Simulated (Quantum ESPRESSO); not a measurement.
# Run report: CoPdO$_{2}$, band-structure run (part 1 of 2)

CoPdO$_{2}$ (R-3m, 4 atoms in the cell), computed with Kohn-Sham DFT of a periodic cell, PBEsol, GBRV 1.5 PBEsol, spin-polarised (Quantum ESPRESSO 7.5).

The structure derives from a Materials Project entry.

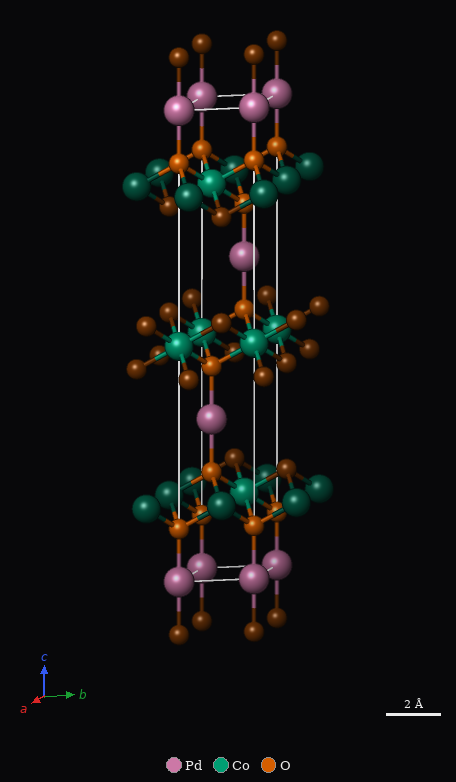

The structure as given in the input (ball-and-stick view of the cell 3 times as large as that of the calculation, set on its symmetry axes, seen slightly off an axis; neighbours outside the cell are drawn fainter). An atom can appear more than once, as a periodic image. Near neighbours in the periodic cell (some may lie outside the picture): Pd has 2 O at 2.01 Å; Co has 6 O at 1.92 Å; O has 3 Co at 1.92 Å and 1 Pd at 2.01 Å.

## The input
```
&CONTROL
  calculation = 'scf'
  prefix = 'pwscf'
  outdir = './tmp'
  pseudo_dir = './pseudo'
  tprnfor = .true.
  tstress = .true.
  disk_io = 'low'
/
&SYSTEM
  ibrav = 0
  celldm(1) = 8
  nat = 4
  ntyp = 3
  ecutwfc = 56
  ecutrho = 448
  nbnd = 34
  occupations = 'smearing'
  smearing = 'fd'
  degauss = 0.00367493
  nspin = 2
  starting_magnetization(1) = 0
  starting_magnetization(2) = 0.1176
  starting_magnetization(3) = 0
/
&ELECTRONS
  conv_thr = 8d-10
  electron_maxstep = 120
  mixing_beta = 0.3
/
ATOMIC_SPECIES
Pd   106.4200 pd_pbesol_v1.4.uspp.F.UPF
Co    58.9332 co_pbesol_v1.2.uspp.F.UPF
O     15.9990 o_pbesol_v1.2.uspp.F.UPF
CELL_PARAMETERS alat
  0.3381877275471   0.1952527755280   1.4073195740359
 -0.3381877275471   0.1952527755280   1.4073195740359
  0.0000000000000  -0.3905055510561   1.4073195740359
ATOMIC_POSITIONS crystal
Pd     0.0000000000    0.0000000000    0.0000000000
Co     0.5000000000    0.5000000000    0.5000000000
O      0.1124760000    0.1124760000    0.1124760000
O      0.8875240000    0.8875240000    0.8875240000
K_POINTS automatic
11 11 11 0 0 0
```

## File bands.in
```
&CONTROL
  calculation = 'bands'
  prefix = 'pwscf'
  outdir = './tmp'
  pseudo_dir = './pseudo'
  disk_io = 'low'
  verbosity = 'high'
/
&SYSTEM
  ibrav = 0
  celldm(1) = 8
  nat = 4
  ntyp = 3
  ecutwfc = 56
  ecutrho = 448
  nbnd = 34
  occupations = 'smearing'
  smearing = 'fd'
  degauss = 0.00367493
  nspin = 2
  starting_magnetization(1) = 0
  starting_magnetization(2) = 0.1176
  starting_magnetization(3) = 0
/
&ELECTRONS
  conv_thr = 1d-08
  electron_maxstep = 120
  mixing_beta = 0.3
  diago_full_acc = .true.
  startingwfc = 'random'
/
ATOMIC_SPECIES
Pd   106.4200 pd_pbesol_v1.4.uspp.F.UPF
Co    58.9332 co_pbesol_v1.2.uspp.F.UPF
O     15.9990 o_pbesol_v1.2.uspp.F.UPF
CELL_PARAMETERS alat
  0.3381877275471   0.1952527755280   1.4073195740359
 -0.3381877275471   0.1952527755280   1.4073195740359
  0.0000000000000  -0.3905055510561   1.4073195740359
ATOMIC_POSITIONS crystal
Pd     0.0000000000    0.0000000000    0.0000000000
Co     0.5000000000    0.5000000000    0.5000000000
O      0.1124760000    0.1124760000    0.1124760000
O      0.8875240000    0.8875240000    0.8875240000
K_POINTS crystal
60
 0.0000000000  0.0000000000  0.0000000000 1
 0.0555555556  0.0000000000  0.0000000000 1
 0.1111111111  0.0000000000  0.0000000000 1
 0.1666666667  0.0000000000  0.0000000000 1
 0.2222222222  0.0000000000  0.0000000000 1
 0.2777777778  0.0000000000  0.0000000000 1
 0.3333333333  0.0000000000  0.0000000000 1
 0.3888888889  0.0000000000  0.0000000000 1
 0.4444444444  0.0000000000  0.0000000000 1
 0.5000000000  0.0000000000  0.0000000000 1
 0.5000000000  0.0358998714 -0.0358998714 1
 0.5000000000  0.0717997428 -0.0717997428 1
 0.5000000000  0.1076996142 -0.1076996142 1
 0.5000000000  0.1435994857 -0.1435994857 1
 0.5000000000  0.1794993571 -0.1794993571 1
 0.8205006429  0.5000000000  0.1794993571 1
 0.7884505786  0.5000000000  0.2115494214 1
 0.7564005143  0.5000000000  0.2435994857 1
 0.7243504501  0.5000000000  0.2756495499 1
 0.6923003858  0.5000000000  0.3076996142 1
 0.6602503215  0.5000000000  0.3397496785 1
 0.6282002572  0.5000000000  0.3717997428 1
 0.5961501929  0.5000000000  0.4038498071 1
 0.5641001286  0.5000000000  0.4358998714 1
 0.5320500643  0.5000000000  0.4679499357 1
 0.5000000000  0.5000000000  0.5000000000 1
 0.3333333333  0.3333333333  0.3333333333 1
 0.1666666667  0.1666666667  0.1666666667 1
 0.0000000000  0.0000000000  0.0000000000 1
 0.0308863344  0.0000000000 -0.0308863344 1
 0.0617726688  0.0000000000 -0.0617726688 1
 0.0926590032  0.0000000000 -0.0926590032 1
 0.1235453376  0.0000000000 -0.1235453376 1
 0.1544316721  0.0000000000 -0.1544316721 1
 0.1853180065  0.0000000000 -0.1853180065 1
 0.2162043409  0.0000000000 -0.2162043409 1
 0.2470906753  0.0000000000 -0.2470906753 1
 0.2779770097  0.0000000000 -0.2779770097 1
 0.3088633441  0.0000000000 -0.3088633441 1
 0.3397496785  0.0000000000 -0.3397496785 1
 0.6602503215  0.3397496785  0.0000000000 1
 0.6282002572  0.3717997428  0.0000000000 1
 0.5961501929  0.4038498071  0.0000000000 1
 0.5641001286  0.4358998714  0.0000000000 1
 0.5320500643  0.4679499357  0.0000000000 1
 0.5000000000  0.5000000000  0.0000000000 1
 0.6602503215  0.6602503215  0.1794993571 1
 0.6442252893  0.6442252893  0.2115494214 1
 0.6282002572  0.6282002572  0.2435994857 1
 0.6121752250  0.6121752250  0.2756495499 1
 0.5961501929  0.5961501929  0.3076996142 1
 0.5801251607  0.5801251607  0.3397496785 1
 0.5641001286  0.5641001286  0.3717997428 1
 0.5480750964  0.5480750964  0.4038498071 1
 0.5320500643  0.5320500643  0.4358998714 1
 0.5160250321  0.5160250321  0.4679499357 1
 0.5000000000  0.5000000000  0.5000000000 1
 0.5000000000  0.0000000000  0.0000000000 1
 0.6602503215  0.1698748393  0.1698748393 1
 0.8205006429  0.3397496785  0.3397496785 1
```

Machine: 2 threads of Arm Neoverse V1, 24 GiB of memory available, shared host.

Run as:
```bash
OMP_NUM_THREADS=1 mpirun -n 2 pw.x -nk 2 -in pw.in > pw.out
OMP_NUM_THREADS=1 mpirun -n 2 pw.x -nk 2 -in bands.in > bands.out
```

## Output
```
This program is part of the open-source Quantum ESPRESSO suite
     for quantum simulation of materials; please cite
         "P. Giannozzi et al., J. Phys.:Condens. Matter 21 395502 (2009);
         "P. Giannozzi et al., J. Phys.:Condens. Matter 29 465901 (2017);
         "P. Giannozzi et al., J. Chem. Phys. 152 154105 (2020);
          URL
     in publications or presentations arising from this work. More details at

     Message from routine setup:
     using ibrav=0 with symmetry is DISCOURAGED, use correct ibrav instead

     K-points division:     npool     =       2
     Subspace diagonalization in iterative solution of the eigenvalue problem:
     a serial algorithm will be used

     G-vector sticks info
     --------------------
     sticks:   dense  smooth     PW     G-vecs:    dense   smooth      PW
     Sum        2203    1087    377                45807    16115    3199

     Using Slab Decomposition

     bravais-lattice index     =            0
     lattice parameter (alat)  =       8.0000  a.u.
     unit-cell volume          =     285.4756 (a.u.)^3
     number of atoms/cell      =            4
     number of atomic types    =            3
     number of electrons       =        45.00
     number of Kohn-Sham states=           34
     kinetic-energy cutoff     =      56.0000  Ry
     charge density cutoff     =     448.0000  Ry
     scf convergence threshold =      8.0E-10
     mixing beta               =       0.3000
     number of iterations used =            8  plain     mixing
     Exchange-correlation= SLA  PW   PSX  PSC
                           (   1   4  10   8   0   0   0)

     celldm(1)=   8.000000  celldm(2)=   0.000000  celldm(3)=   0.000000
     celldm(4)=   0.000000  celldm(5)=   0.000000  celldm(6)=   0.000000

     crystal axes: (cart. coord. in units of alat)
               a(1) = (   0.338188   0.195253   1.407320 )
               a(2) = (  -0.338188   0.195253   1.407320 )
               a(3) = (   0.000000  -0.390506   1.407320 )

     reciprocal axes: (cart. coord. in units 2 pi/alat)
               b(1) = (  1.478469  0.853594  0.236857 )
               b(2) = ( -1.478469  0.853594  0.236857 )
               b(3) = (  0.000000 -1.707189  0.236857 )

     PseudoPot. # 1 for Pd read from file:
     pd_pbesol_v1.4.uspp.F.UPF
     Pseudo is Ultrasoft + core correction, Zval = 16.0
     Generated by new atomic code, or converted to UPF format
     Using radial grid of  887 points,  6 beta functions with:
                l(1) =   0
                l(2) =   0
                l(3) =   1
                l(4) =   1
                l(5) =   2
                l(6) =   2
     Q(r) pseudized with  8 coefficients,  rinner =    1.130   1.130   1.130
                                                       1.130   1.130

     PseudoPot. # 2 for Co read from file:
     co_pbesol_v1.2.uspp.F.UPF
     Pseudo is Ultrasoft + core correction, Zval = 17.0
     Generated by new atomic code, or converted to UPF format
     Using radial grid of  863 points,  6 beta functions with:
                l(1) =   0
                l(2) =   0
                l(3) =   1
                l(4) =   1
                l(5) =   2
                l(6) =   2
     Q(r) pseudized with  8 coefficients,  rinner =    1.200   1.200   1.200
                                                       1.200   1.200

     PseudoPot. # 3 for O  read from file:
     o_pbesol_v1.2.uspp.F.UPF
     Pseudo is Ultrasoft + core correction, Zval =  6.0
     Generated by new atomic code, or converted to UPF format
     Using radial grid of  737 points,  5 beta functions with:
                l(1) =   0
                l(2) =   0
                l(3) =   1
                l(4) =   1
                l(5) =   2
     Q(r) pseudized with  8 coefficients,  rinner =    0.900   0.900   0.900
                                                       0.900   0.900

     atomic species   valence    mass     pseudopotential
     Pd               16.00   106.42000     Pd( 1.00)
     Co               17.00    58.93320     Co( 1.00)
     O                 6.00    15.99900     O ( 1.00)

     Starting magnetic structure
     atomic species   magnetization
     Pd              0.000
     Co              0.118
     O               0.000

     12 Sym. Ops., with inversion, found

   Cartesian axes

     site n.     atom                  positions (alat units)
         1        Pd     tau(   1) = (   0.0000000   0.0000000   0.0000000  )
         2        Co     tau(   2) = (   0.0000000  -0.0000000   2.1109794  )
         3        O      tau(   3) = (  -0.0000000  -0.0000000   0.4748690  )
         4        O      tau(   4) = (  -0.0000000  -0.0000000   3.7470897  )

     number of k points=   146  Fermi-Dirac smearing, width (Ry)=  0.0037

     Number of k-points >= 100: set verbosity='high' to print them.

     Dense  grid:    45807 G-vectors     FFT dimensions: (  80,  80,  80)

     Smooth grid:    16115 G-vectors     FFT dimensions: (  60,  60,  60)

     Check: negative core charge=   -0.000012
     Generating pointlists ...
     new r_m :   0.1959 (alat units)  1.5671 (a.u.) for type    1
     new r_m :   0.1867 (alat units)  1.4936 (a.u.) for type    2
     new r_m :   0.1867 (alat units)  1.4936 (a.u.) for type    3

     Initial potential from superposition of free atoms

     starting charge      43.5000, renormalised to      45.0000

     negative rho (up, down):  3.811E-02 3.811E-02
     Starting wfcs are   33 randomized atomic wfcs +    1 random wfcs

     Self-consistent Calculation

     iteration #  1     ecut=    56.00 Ry     beta= 0.30
     Davidson diagonalization with overlap
     ethr =  1.00E-02,  avg # of iterations =  4.9

     negative rho (up, down):  3.741E-02 3.746E-02

     total energy              =    -558.60227571 Ry
     estimated scf accuracy    <       8.94141267 Ry

     total magnetization       =     1.44 Bohr mag/cell
     absolute magnetization    =     1.79 Bohr mag/cell

     iteration #  2     ecut=    56.00 Ry     beta= 0.30
     Davidson diagonalization with overlap
     ethr =  1.00E-02,  avg # of iterations =  2.3

     negative rho (up, down):  3.805E-02 3.809E-02

     total energy              =    -559.53267080 Ry
     estimated scf accuracy    <      17.01574164 Ry

     total magnetization       =     2.81 Bohr mag/cell
     absolute magnetization    =     2.83 Bohr mag/cell

     iteration #  3     ecut=    56.00 Ry     beta= 0.30
     Davidson diagonalization with overlap
     ethr =  1.00E-02,  avg # of iterations =  2.0

     negative rho (up, down):  3.818E-02 3.822E-02

     total energy              =    -560.86821574 Ry
     estimated scf accuracy    <       4.22507308 Ry

     total magnetization       =     0.43 Bohr mag/cell
     absolute magnetization    =     0.58 Bohr mag/cell

     iteration #  4     ecut=    56.00 Ry     beta= 0.30
     Davidson diagonalization with overlap
     ethr =  9.39E-03,  avg # of iterations =  1.0

     negative rho (up, down):  3.827E-02 3.831E-02

     total energy              =    -561.23320896 Ry
     estimated scf accuracy    <       0.97898873 Ry

     total magnetization       =     1.20 Bohr mag/cell
     absolute magnetization    =     1.38 Bohr mag/cell

     iteration #  5     ecut=    56.00 Ry     beta= 0.30
     Davidson diagonalization with overlap
     ethr =  2.18E-03,  avg # of iterations =  1.0
```

Time and hardware: the PBEsol band structure behind this (4 atoms in its input) took 19 min on 2 MPI ranks of Arm Neoverse V1. The machine was shared with other jobs.
